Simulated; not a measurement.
## Bi (R-3m, 2 atoms in the cell): in-plane stress against strain, fitted and tested on a withheld row

The database entry behind the starting cell lists a temperature near 78 K, so it need not match the best structure at ambient conditions.

System: Bi (R-3m, 2 atoms in the cell), 2 Bi in the cell. From the study “Bi (R-3m, 2 atoms in the cell) under biaxial strain in the (0001) plane, that of a and b”.

Method: DFT PBEsol, scalar-relativistic, plane waves, PAW; PAW set soft_1. Settings shared by all rows: cutoff 420 eV, 12×12×12 k-mesh. Spin-orbit coupling is left out, which can matter for the heavy elements here. The PAW files were made for PBE; the program adapts parts of them to the functional of the run, but their partial waves stay those of PBE, an approximation that was not tested in this session. Only the zone centre was solved, so an instability at another wavevector cannot show here.

Stress is positive in compression; energies are extrapolated to zero smearing, and E0 is that at rest; the edges not held and the atoms are relaxed in each cell; all runs use 12×12×12 k points and Methfessel-Paxton smearing of 0.2 eV.

The table, with one value held back:

| strain (%) | in-plane stress (GPa) |
| --- | --- |
| -4 | 2.486 |
| -3 | 2.073 |
| -2 | 1.486 |
| -1 | 0.757 |
| 0 | 0.000 |
| 1 | ? |
| 2 | -1.426 |
| 3 | -2.075 |
| 4 | -2.659 |

Fit the rows given and predict the in-plane stress at strain = 1 %.

**Law.** Hooke's law makes the stress proportional to the strain at first, and higher-order elasticity bends the line, so a cubic is fitted; stress is positive in compression. In symbols, σ = c0 + c1 x + c2 x² + c3 x³, x in %, with in-plane stress in GPa.

**Fit.** Least squares on 8 rows gives c0 = 0.034967, c1 = -0.75282, c2 = -0.0065036 and c3 = 0.0068456.

```csv
strain (%),computed,fit,computed − fit
-4,2.486,2.5041,-0.0181
-3,2.073,2.0501,0.0229
-2,1.486,1.4598,0.0262
-1,0.757,0.7744,-0.0174
0,0.000,0.0350,-0.0350
2,-1.426,-1.4419,0.0159
3,-2.075,-2.0972,0.0222
4,-2.659,-2.6423,-0.0167
```

The slope at zero strain gives a biaxial modulus of −100 c1 = 75.3 GPa in the (0001) plane, that of a and b.

**Prediction.** At strain = 1 % the law predicts -0.7175 GPa. The computed value is -0.731 GPa, 0.0135 below the prediction (1.9 % of it). The row lies between fitted rows, so this is an interpolation. The miss is smaller than the rms residual of the fit, 0.0226.

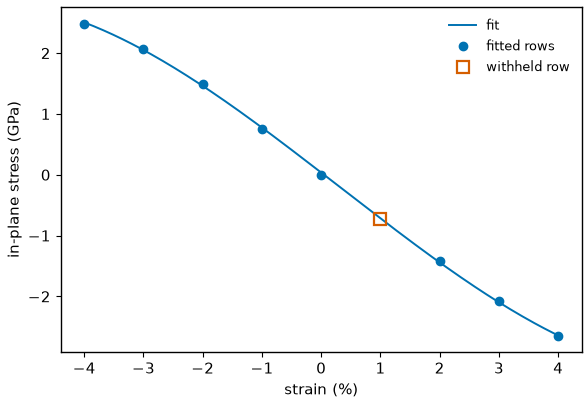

The rows, the fitted law and the withheld row.

Measured cost of this study's runs, whether or not they are used above (PBEsol, Bi, 2 atoms, k-mesh 12×12×12, cutoff 420 eV), all on 4 threads of Arm Neoverse V1, shared host:

| run | runs | wall time |
| --- | --- | --- |
| cell relaxation | 10 | 13 to 23 s each |
| DFPT phonons | 9 | 42 to 50 s each |

[Logs are printed without paths, hosts, clocks, repeated set-up lines and the standing remarks that a program may print on its own settings, such as how far it seeks lower states.]

[Hosts, paths, dates, database ids (printed as entryN), source tags and the programs' standing remarks are cut or masked in the printed files.]
